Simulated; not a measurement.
**SnO: density, localisation and related maps**

```
Sn O
1.0
     3.91963    0.00000    0.00000
     0.00000    3.91963    0.00000
     0.00000    0.00000    4.03996
Sn O
2 2
Cartesian
  0.0000 1.9598 0.9922
  1.9598 0.0000 3.0477
  0.0000 0.0000 0.0000
  1.9598 1.9598 0.0000
```

Space group P4/nmm; not relaxed (largest force 1.0 eV/Å); computed pressure about 3 GPa in this cell; PAW files of the earlier set (soft_1).

Computed with an electronic-structure code, DFT LDA, scalar-relativistic, plane waves, PAW.

The density is the valence pseudo-density of a PAW calculation; it isn't the true density close to the nuclei.

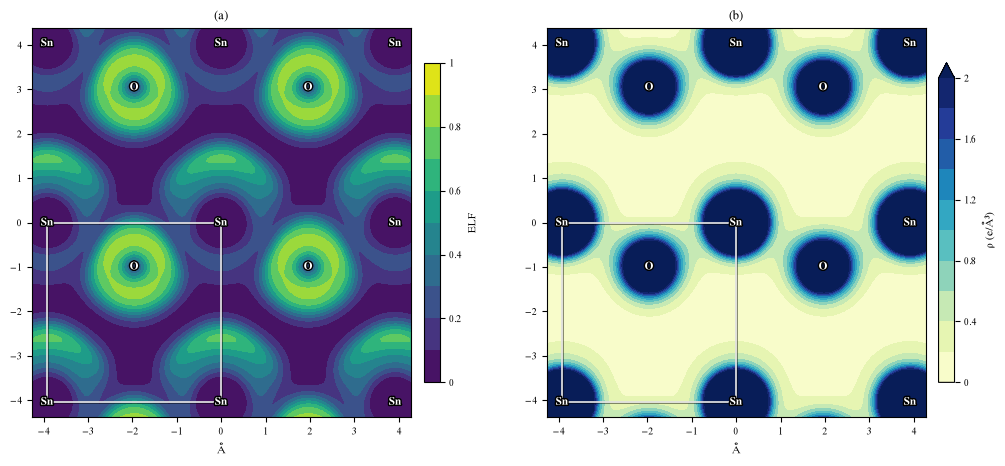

Figure 1. (a) ELF; (b) valence pseudo-density on the (100) plane of the conventional cell.

Q: What do the fields say about this system?

A: The section cuts through Sn and O sites.
Sn–O (2.20 Å): the density is about 0.49 e/Å³ at the midpoint; the ELF peaks at about 0.80 in the valence shell of O, 0.6 Å from its nucleus, and is about 0.20 at the midpoint (no localised pair shows between them).
Between the atoms the lowest density in this plane is 0.04 e/Å³.

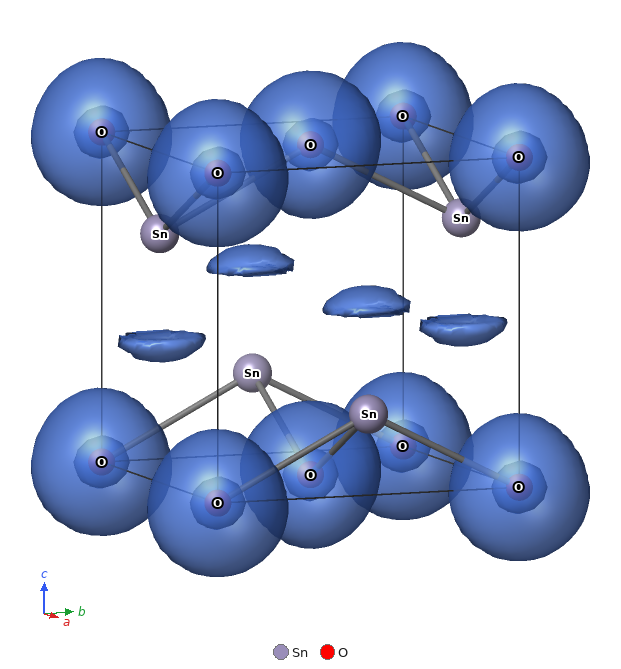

Figure 2. Isosurface of the ELF at 0.65 (blue), seen slightly off an axis. Core shells and regions of very low density are left out. Sticks mark near contacts.

Q: Where are the electrons localised?

A: The ELF exceeds this value in two lobes on Sn, pointing away from the bonds (lone pairs) and two regions wrapped around O (the valence shell of each), counted in one cell of 4 atoms. Regions shared between cells count once.

Q: Metal or insulator at this level of theory?

A: It is gapped, with a Kohn–Sham gap of 0.52 eV on the k-point mesh, an upper bound to the gap of this method.

The LDA single point behind this (4 atoms in its input) took 19 s of wall time on one thread of AMD EPYC 7R43 (Zen 3), with a peak memory of 0.54 GiB. Command: `dft run input.yaml --threads 1 --pin off --max-ram 2048MiB --backend cpu --events-out ev --progress --plain --runs-dir out`. The host was shared with other jobs. The program was a development build.
